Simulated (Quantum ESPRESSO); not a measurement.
# Band-structure run, with input and output: C (part 1 of 2)

C (4 atoms in the cell), computed with Kohn-Sham DFT of a periodic cell, RPBE, SG15 PBE 1.2, no spin polarisation (Quantum ESPRESSO 7.5).

The structure derives from an entry of the Crystallography Open Database.

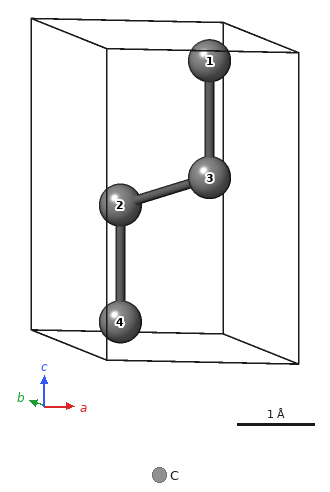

Fig. 1: The structure as given in the input (ball-and-stick view of the cell of the calculation, seen slightly off an axis; atoms are numbered from 1 in the order of the input). An atom can appear more than once, as a periodic image. Near neighbours in the periodic cell (some may lie outside the picture): C has 4 C at 1.54 Å.

## The input
```
&CONTROL
  calculation = 'scf'
  prefix = 'pwscf'
  outdir = './tmp'
  pseudo_dir = './pseudo'
  tprnfor = .true.
  tstress = .true.
  disk_io = 'low'
/
&SYSTEM
  ibrav = 0
  celldm(1) = 8
  nat = 4
  ntyp = 1
  ecutwfc = 88
  nbnd = 14
  input_dft = 'rpbe'
  occupations = 'smearing'
  smearing = 'fd'
  degauss = 0.00367493
/
&ELECTRONS
  conv_thr = 8d-10
  electron_maxstep = 120
  mixing_beta = 0.5
/
ATOMIC_SPECIES
C     12.0110 C_ONCV_PBE-1.2.upf
CELL_PARAMETERS alat
  0.5957597823648   0.0000000000000   0.0000000000000
 -0.2978798911824   0.5159431060846   0.0000000000000
  0.0000000000000   0.0000000000000   0.9728782521105
ATOMIC_POSITIONS crystal
C      0.6666666667    0.3333333333    0.9375000000
C      0.3333333333    0.6666666667    0.4375000000
C      0.6666666667    0.3333333333    0.5625000000
C      0.3333333333    0.6666666667    0.0625000000
K_POINTS automatic
12 12 7 0 0 0
```

## File pp_density.in
```
&INPUTPP
  prefix = 'pwscf'
  outdir = './tmp'
  filplot = 'density.dat'
  plot_num = 0
/
&PLOT
  nfile = 1
  filepp(1) = 'density.dat'
  iflag = 3
  output_format = 6
  fileout = 'density.cube'
/
```

## File pp_potential.in
```
&INPUTPP
  prefix = 'pwscf'
  outdir = './tmp'
  filplot = 'potential.dat'
  plot_num = 11
/
&PLOT
  nfile = 1
  filepp(1) = 'potential.dat'
  iflag = 3
  output_format = 6
  fileout = 'potential.cube'
/
```

## File pp_elf.in
```
&INPUTPP
  prefix = 'pwscf'
  outdir = './tmp'
  filplot = 'elf.dat'
  plot_num = 8
/
&PLOT
  nfile = 1
  filepp(1) = 'elf.dat'
  iflag = 3
  output_format = 6
  fileout = 'elf.cube'
/
```

## File bands.in
```
&CONTROL
  calculation = 'bands'
  prefix = 'pwscf'
  outdir = './tmp'
  pseudo_dir = './pseudo'
  disk_io = 'low'
  verbosity = 'high'
/
&SYSTEM
  ibrav = 0
  celldm(1) = 8
  nat = 4
  ntyp = 1
  ecutwfc = 88
  nbnd = 14
  input_dft = 'rpbe'
  occupations = 'smearing'
  smearing = 'fd'
  degauss = 0.00367493
/
&ELECTRONS
  conv_thr = 1d-08
  electron_maxstep = 120
  mixing_beta = 0.5
  diago_full_acc = .true.
  startingwfc = 'random'
/
ATOMIC_SPECIES
C     12.0110 C_ONCV_PBE-1.2.upf
CELL_PARAMETERS alat
  0.5957597823648   0.0000000000000   0.0000000000000
 -0.2978798911824   0.5159431060846   0.0000000000000
  0.0000000000000   0.0000000000000   0.9728782521105
ATOMIC_POSITIONS crystal
C      0.6666666667    0.3333333333    0.9375000000
C      0.3333333333    0.6666666667    0.4375000000
C      0.6666666667    0.3333333333    0.5625000000
C      0.3333333333    0.6666666667    0.0625000000
K_POINTS crystal
60
 0.0000000000  0.0000000000  0.0000000000 1
 0.0625000000  0.0000000000  0.0000000000 1
 0.1250000000  0.0000000000  0.0000000000 1
 0.1875000000  0.0000000000  0.0000000000 1
 0.2500000000  0.0000000000  0.0000000000 1
 0.3125000000  0.0000000000  0.0000000000 1
 0.3750000000  0.0000000000  0.0000000000 1
 0.4375000000  0.0000000000  0.0000000000 1
 0.5000000000  0.0000000000  0.0000000000 1
 0.4583333333  0.0833333333  0.0000000000 1
 0.4166666667  0.1666666667  0.0000000000 1
 0.3750000000  0.2500000000  0.0000000000 1
 0.3333333333  0.3333333333  0.0000000000 1
 0.2962962963  0.2962962963  0.0000000000 1
 0.2592592593  0.2592592593  0.0000000000 1
 0.2222222222  0.2222222222  0.0000000000 1
 0.1851851852  0.1851851852  0.0000000000 1
 0.1481481481  0.1481481481  0.0000000000 1
 0.1111111111  0.1111111111  0.0000000000 1
 0.0740740741  0.0740740741  0.0000000000 1
 0.0370370370  0.0370370370  0.0000000000 1
 0.0000000000  0.0000000000  0.0000000000 1
 0.0000000000  0.0000000000  0.1250000000 1
 0.0000000000  0.0000000000  0.2500000000 1
 0.0000000000  0.0000000000  0.3750000000 1
 0.0000000000  0.0000000000  0.5000000000 1
 0.0625000000  0.0000000000  0.5000000000 1
 0.1250000000  0.0000000000  0.5000000000 1
 0.1875000000  0.0000000000  0.5000000000 1
 0.2500000000  0.0000000000  0.5000000000 1
 0.3125000000  0.0000000000  0.5000000000 1
 0.3750000000  0.0000000000  0.5000000000 1
 0.4375000000  0.0000000000  0.5000000000 1
 0.5000000000  0.0000000000  0.5000000000 1
 0.4666666667  0.0666666667  0.5000000000 1
 0.4333333333  0.1333333333  0.5000000000 1
 0.4000000000  0.2000000000  0.5000000000 1
 0.3666666667  0.2666666667  0.5000000000 1
 0.3333333333  0.3333333333  0.5000000000 1
 0.3000000000  0.3000000000  0.5000000000 1
 0.2666666667  0.2666666667  0.5000000000 1
 0.2333333333  0.2333333333  0.5000000000 1
 0.2000000000  0.2000000000  0.5000000000 1
 0.1666666667  0.1666666667  0.5000000000 1
 0.1333333333  0.1333333333  0.5000000000 1
 0.1000000000  0.1000000000  0.5000000000 1
 0.0666666667  0.0666666667  0.5000000000 1
 0.0333333333  0.0333333333  0.5000000000 1
 0.0000000000  0.0000000000  0.5000000000 1
 0.5000000000  0.0000000000  0.5000000000 1
 0.5000000000  0.0000000000  0.4000000000 1
 0.5000000000  0.0000000000  0.3000000000 1
 0.5000000000  0.0000000000  0.2000000000 1
 0.5000000000  0.0000000000  0.1000000000 1
 0.5000000000  0.0000000000  0.0000000000 1
 0.3333333333  0.3333333333  0.0000000000 1
 0.3333333333  0.3333333333  0.1250000000 1
 0.3333333333  0.3333333333  0.2500000000 1
 0.3333333333  0.3333333333  0.3750000000 1
 0.3333333333  0.3333333333  0.5000000000 1
```

Run on 1 thread of Intel Xeon @ 2.50GHz (Skylake/Cascade Lake), 12 GiB of memory available, shared host.

Command:
```bash
OMP_NUM_THREADS=1 pw.x -in pw.in > pw.out
OMP_NUM_THREADS=1 pp.x -in pp_density.in > pp_density.out
OMP_NUM_THREADS=1 pp.x -in pp_potential.in > pp_potential.out
OMP_NUM_THREADS=1 pp.x -in pp_elf.in > pp_elf.out
OMP_NUM_THREADS=1 pw.x -in bands.in > bands.out
```

## What the program printed
```
This program is part of the open-source Quantum ESPRESSO suite
     for quantum simulation of materials; please cite
         "P. Giannozzi et al., J. Phys.:Condens. Matter 21 395502 (2009);
         "P. Giannozzi et al., J. Phys.:Condens. Matter 29 465901 (2017);
         "P. Giannozzi et al., J. Chem. Phys. 152 154105 (2020);
          URL
     in publications or presentations arising from this work. More details at

     IMPORTANT: XC functional enforced from input :
     Exchange-correlation= RPBE
                           (   1   4  44   4   0   0   0)
     Any further DFT definition will be discarded
     Please, verify this is what you really want

     Message from routine setup:
     using ibrav=0 with symmetry is DISCOURAGED, use correct ibrav instead

     G-vector sticks info
     --------------------
     sticks:   dense  smooth     PW     G-vecs:    dense   smooth      PW
     Sum         559     559    163                17105    17105    2827

     Using Slab Decomposition

     bravais-lattice index     =            0
     lattice parameter (alat)  =       8.0000  a.u.
     unit-cell volume          =     153.1093 (a.u.)^3
     number of atoms/cell      =            4
     number of atomic types    =            1
     number of electrons       =        16.00
     number of Kohn-Sham states=           14
     kinetic-energy cutoff     =      88.0000  Ry
     charge density cutoff     =     352.0000  Ry
     scf convergence threshold =      8.0E-10
     mixing beta               =       0.5000
     number of iterations used =            8  plain     mixing
     Exchange-correlation= RPBE
                           (   1   4  44   4   0   0   0)

     celldm(1)=   8.000000  celldm(2)=   0.000000  celldm(3)=   0.000000
     celldm(4)=   0.000000  celldm(5)=   0.000000  celldm(6)=   0.000000

     crystal axes: (cart. coord. in units of alat)
               a(1) = (   0.595760   0.000000   0.000000 )
               a(2) = (  -0.297880   0.515943   0.000000 )
               a(3) = (   0.000000   0.000000   0.972878 )

     reciprocal axes: (cart. coord. in units 2 pi/alat)
               b(1) = (  1.678529  0.969099 -0.000000 )
               b(2) = (  0.000000  1.938198  0.000000 )
               b(3) = (  0.000000 -0.000000  1.027878 )

     PseudoPot. # 1 for C  read from file:
     C_ONCV_PBE-1.2.upf
     Pseudo is Norm-conserving, Zval =  4.0
     Generated using ONCVPSP code by D. R. Hamann
     Using radial grid of  602 points,  4 beta functions with:
                l(1) =   0
                l(2) =   0
                l(3) =   1
                l(4) =   1

     atomic species   valence    mass     pseudopotential
     C                 4.00    12.01100     C ( 1.00)

     24 Sym. Ops., with inversion, found (12 have fractional translation)

   Cartesian axes

     site n.     atom                  positions (alat units)
         1        C      tau(   1) = (   0.2978799   0.1719810   0.9120734  )
         2        C      tau(   2) = (  -0.0000000   0.3439621   0.4256342  )
         3        C      tau(   3) = (   0.2978799   0.1719810   0.5472440  )
         4        C      tau(   4) = (  -0.0000000   0.3439621   0.0608049  )

     number of k points=    76  Fermi-Dirac smearing, width (Ry)=  0.0037
                       cart. coord. in units 2pi/alat
        k(    1) = (   0.0000000   0.0000000   0.0000000), wk =   0.0019841
        k(    2) = (   0.0000000   0.0000000   0.1468397), wk =   0.0039683
        k(    3) = (   0.0000000   0.0000000   0.2936794), wk =   0.0039683
        k(    4) = (   0.0000000   0.0000000   0.4405191), wk =   0.0039683
        k(    5) = (   0.0000000   0.1615165   0.0000000), wk =   0.0119048
        k(    6) = (   0.0000000   0.1615165   0.1468397), wk =   0.0238095
        k(    7) = (   0.0000000   0.1615165   0.2936794), wk =   0.0238095
        k(    8) = (   0.0000000   0.1615165   0.4405191), wk =   0.0238095
        k(    9) = (   0.0000000   0.3230330   0.0000000), wk =   0.0119048
        k(   10) = (   0.0000000   0.3230330   0.1468397), wk =   0.0238095
        k(   11) = (   0.0000000   0.3230330   0.2936794), wk =   0.0238095
        k(   12) = (   0.0000000   0.3230330   0.4405191), wk =   0.0238095
        k(   13) = (   0.0000000   0.4845496   0.0000000), wk =   0.0119048
        k(   14) = (   0.0000000   0.4845496   0.1468397), wk =   0.0238095
        k(   15) = (   0.0000000   0.4845496   0.2936794), wk =   0.0238095
        k(   16) = (   0.0000000   0.4845496   0.4405191), wk =   0.0238095
        k(   17) = (   0.0000000   0.6460661   0.0000000), wk =   0.0119048
        k(   18) = (   0.0000000   0.6460661   0.1468397), wk =   0.0238095
        k(   19) = (   0.0000000   0.6460661   0.2936794), wk =   0.0238095
        k(   20) = (   0.0000000   0.6460661   0.4405191), wk =   0.0238095
        k(   21) = (   0.0000000   0.8075826   0.0000000), wk =   0.0119048
        k(   22) = (   0.0000000   0.8075826   0.1468397), wk =   0.0238095
        k(   23) = (   0.0000000   0.8075826   0.2936794), wk =   0.0238095
        k(   24) = (   0.0000000   0.8075826   0.4405191), wk =   0.0238095
        k(   25) = (   0.0000000  -0.9690991   0.0000000), wk =   0.0059524
        k(   26) = (   0.0000000  -0.9690991   0.1468397), wk =   0.0119048
        k(   27) = (   0.0000000  -0.9690991   0.2936794), wk =   0.0119048
        k(   28) = (   0.0000000  -0.9690991   0.4405191), wk =   0.0119048
        k(   29) = (   0.1398774   0.2422748   0.0000000), wk =   0.0119048
        k(   30) = (   0.1398774   0.2422748   0.1468397), wk =   0.0238095
        k(   31) = (   0.1398774   0.2422748   0.2936794), wk =   0.0238095
        k(   32) = (   0.1398774   0.2422748   0.4405191), wk =   0.0238095
        k(   33) = (   0.1398774   0.4037913   0.0000000), wk =   0.0238095
        k(   34) = (   0.1398774   0.4037913   0.1468397), wk =   0.0476190
        k(   35) = (   0.1398774   0.4037913   0.2936794), wk =   0.0476190
        k(   36) = (   0.1398774   0.4037913   0.4405191), wk =   0.0476190
        k(   37) = (   0.1398774   0.5653078   0.0000000), wk =   0.0238095
        k(   38) = (   0.1398774   0.5653078   0.1468397), wk =   0.0476190
        k(   39) = (   0.1398774   0.5653078   0.2936794), wk =   0.0476190
        k(   40) = (   0.1398774   0.5653078   0.4405191), wk =   0.0476190
        k(   41) = (   0.1398774   0.7268243   0.0000000), wk =   0.0238095
        k(   42) = (   0.1398774   0.7268243   0.1468397), wk =   0.0476190
        k(   43) = (   0.1398774   0.7268243   0.2936794), wk =   0.0476190
        k(   44) = (   0.1398774   0.7268243   0.4405191), wk =   0.0476190
        k(   45) = (   0.1398774   0.8883408   0.0000000), wk =   0.0238095
        k(   46) = (   0.1398774   0.8883408   0.1468397), wk =   0.0476190
        k(   47) = (   0.1398774   0.8883408   0.2936794), wk =   0.0476190
        k(   48) = (   0.1398774   0.8883408   0.4405191), wk =   0.0476190
        k(   49) = (   0.2797548   0.4845496   0.0000000), wk =   0.0119048
        k(   50) = (   0.2797548   0.4845496   0.1468397), wk =   0.0238095
        k(   51) = (   0.2797548   0.4845496   0.2936794), wk =   0.0238095
        k(   52) = (   0.2797548   0.4845496   0.4405191), wk =   0.0238095
        k(   53) = (   0.2797548   0.6460661   0.0000000), wk =   0.0238095
        k(   54) = (   0.2797548   0.6460661   0.1468397), wk =   0.0476190
        k(   55) = (   0.2797548   0.6460661   0.2936794), wk =   0.0476190
        k(   56) = (   0.2797548   0.6460661   0.4405191), wk =   0.0476190
        k(   57) = (   0.2797548   0.8075826   0.0000000), wk =   0.0238095
        k(   58) = (   0.2797548   0.8075826   0.1468397), wk =   0.0476190
        k(   59) = (   0.2797548   0.8075826   0.2936794), wk =   0.0476190
        k(   60) = (   0.2797548   0.8075826   0.4405191), wk =   0.0476190
        k(   61) = (   0.2797548   0.9690991   0.0000000), wk =   0.0119048
        k(   62) = (   0.2797548   0.9690991   0.1468397), wk =   0.0238095
        k(   63) = (   0.2797548   0.9690991   0.2936794), wk =   0.0238095
        k(   64) = (   0.2797548   0.9690991   0.4405191), wk =   0.0238095
        k(   65) = (   0.4196322   0.7268243   0.0000000), wk =   0.0119048
        k(   66) = (   0.4196322   0.7268243   0.1468397), wk =   0.0238095
        k(   67) = (   0.4196322   0.7268243   0.2936794), wk =   0.0238095
        k(   68) = (   0.4196322   0.7268243   0.4405191), wk =   0.0238095
        k(   69) = (   0.4196322   0.8883408   0.0000000), wk =   0.0238095
        k(   70) = (   0.4196322   0.8883408   0.1468397), wk =   0.0476190
        k(   71) = (   0.4196322   0.8883408   0.2936794), wk =   0.0476190
        k(   72) = (   0.4196322   0.8883408   0.4405191), wk =   0.0476190
        k(   73) = (   0.5595096   0.9690991   0.0000000), wk =   0.0039683
        k(   74) = (   0.5595096   0.9690991   0.1468397), wk =   0.0079365
        k(   75) = (   0.5595096   0.9690991   0.2936794), wk =   0.0079365
        k(   76) = (   0.5595096   0.9690991   0.4405191), wk =   0.0079365

     Dense  grid:    17105 G-vectors     FFT dimensions: (  30,  30,  48)

     Initial potential from superposition of free atoms

     starting charge      15.9721, renormalised to      16.0000
     Starting wfcs are random

     Self-consistent Calculation

     iteration #  1     ecut=    88.00 Ry     beta= 0.50
     Davidson diagonalization with overlap
     ethr =  1.00E-02,  avg # of iterations =  9.8

     total energy              =     -45.58128367 Ry
     estimated scf accuracy    <       0.22988344 Ry

     iteration #  2     ecut=    88.00 Ry     beta= 0.50
     Davidson diagonalization with overlap
     ethr =  1.44E-03,  avg # of iterations =  1.1

     total energy              =     -45.58127754 Ry
     estimated scf accuracy    <       0.03585425 Ry

     iteration #  3     ecut=    88.00 Ry     beta= 0.50
     Davidson diagonalization with overlap
     ethr =  2.24E-04,  avg # of iterations =  3.3

     total energy              =     -45.58498908 Ry
     estimated scf accuracy    <       0.00024091 Ry

     iteration #  4     ecut=    88.00 Ry     beta= 0.50
     Davidson diagonalization with overlap
     c_bands:  1 eigenvalues not converged
     c_bands:  1 eigenvalues not converged
     c_bands:  1 eigenvalues not converged
     ethr =  1.51E-06,  avg # of iterations =  8.8

     total energy              =     -45.58517760 Ry
     estimated scf accuracy    <       0.00000178 Ry

     iteration #  5     ecut=    88.00 Ry     beta= 0.50
     Davidson diagonalization with overlap
     ethr =  1.11E-08,  avg # of iterations =  2.2

     total energy              =     -45.58517865 Ry
     estimated scf accuracy    <       0.00000052 Ry

     iteration #  6     ecut=    88.00 Ry     beta= 0.50
     Davidson diagonalization with overlap
     ethr =  3.27E-09,  avg # of iterations =  2.0

     total energy              =     -45.58517874 Ry
     estimated scf accuracy    <       0.00000003 Ry

     iteration #  7     ecut=    88.00 Ry     beta= 0.50
     Davidson diagonalization with overlap
     ethr =  1.63E-10,  avg # of iterations =  2.1

     total energy              =     -45.58517876 Ry
     estimated scf accuracy    <          7.1E-09 Ry

     iteration #  8     ecut=    88.00 Ry     beta= 0.50
     Davidson diagonalization with overlap
     ethr =  4.43E-11,  avg # of iterations =  1.6

     End of self-consistent calculation

          k = 0.0000 0.0000 0.0000 (  2093 PWs)   bands (ev):

    -8.1036  -2.2850  -0.0209  10.3348  10.3348  13.1537  13.6028  13.6028
    18.3914  18.3914  19.4598  21.3215  23.1388  23.1388

          k = 0.0000 0.0000 0.1468 (  2135 PWs)   bands (ev):

    -7.9622  -3.2559   1.1853  10.4481  10.4481  12.3256  13.3392  13.3392
    18.6738  18.6738  19.8190  21.3106  22.8745  22.8745

          k = 0.0000 0.0000 0.2937 (  2129 PWs)   bands (ev):

    -7.5392  -4.6491   3.2735  10.3939  10.7806  10.7806  12.7131  12.7131
    19.3765  19.3765  20.4432  21.2665  22.1816  22.1816

          k = 0.0000 0.0000 0.4405 (  2130 PWs)   bands (ev):

    -6.8383  -5.8681   5.6098   8.0421  11.3079  11.3079  11.9816  11.9816
    20.2848  20.2848  20.9022  21.1523  21.2613  21.2613

          k = 0.0000 0.1615 0.0000 (  2125 PWs)   bands (ev):

    -7.9340  -2.1324   0.1346   9.4917   9.9897  12.8749  12.8953  13.2966
    18.5208  18.8443  19.7609  21.8648  23.2933  23.6763

          k = 0.0000 0.1615 0.1468 (  2126 PWs)   bands (ev):

    -7.7928  -3.0975   1.3315   9.6081  10.1051  12.0971  12.6835  13.0354
    18.7112  19.1310  20.1009  21.8426  23.0263  23.4119

          k = 0.0000 0.1615 0.2937 (  2115 PWs)   bands (ev):

    -7.3703  -4.4861   3.4027   9.9412  10.3503  10.4436  12.0000  12.4070
    19.3289  19.8515  20.6809  21.7534  22.3635  22.7156

          k = 0.0000 0.1615 0.4405 (  2123 PWs)   bands (ev):

    -6.6706  -5.7022   5.7100   8.0874  10.5054  10.9805  11.2145  11.6658
    20.1875  20.7857  20.9101  21.5596  21.7562  21.7836

          k = 0.0000 0.3230 0.0000 (  2134 PWs)   bands (ev):

    -7.4271  -1.6760   0.5884   7.5209   9.2001  11.2241  12.1220  12.5792
    18.5689  19.8671  20.3631  23.1239  23.6233  25.0477

          k = 0.0000 0.3230 0.1468 (  2134 PWs)   bands (ev):

    -7.2865  -2.6251   1.7558   7.6467   9.3192  10.7593  11.8390  12.3202
    18.6142  20.1784  20.5201  22.8738  23.6258  24.7781

          k = 0.0000 0.3230 0.2937 (  2120 PWs)   bands (ev):

    -6.8660  -3.9997   3.7657   8.0173   9.6685   9.7100  10.8063  11.6864
    19.0099  20.7526  20.9710  22.4490  23.4584  24.0599

          k = 0.0000 0.3230 0.4405 (  2120 PWs)   bands (ev):

    -6.1697  -5.2070   5.9514   8.0148   8.7207   9.5825  10.2223  10.9280
    19.7420  20.4807  21.9989  22.5207  23.0305  23.0774

          k = 0.0000 0.4845 0.0000 (  2152 PWs)   bands (ev):

    -6.5903  -0.9213   1.2764   5.2057   8.3420   9.1804  11.0080  11.7812
    18.4315  20.8661  20.9931  23.6725  23.9406  26.7942
```

Cost: the RPBE band structure behind this (4 atoms in its input) took 60 s (wall time) on one thread of Intel Xeon Platinum 8175M (Skylake/Cascade Lake). The machine was shared with other jobs.
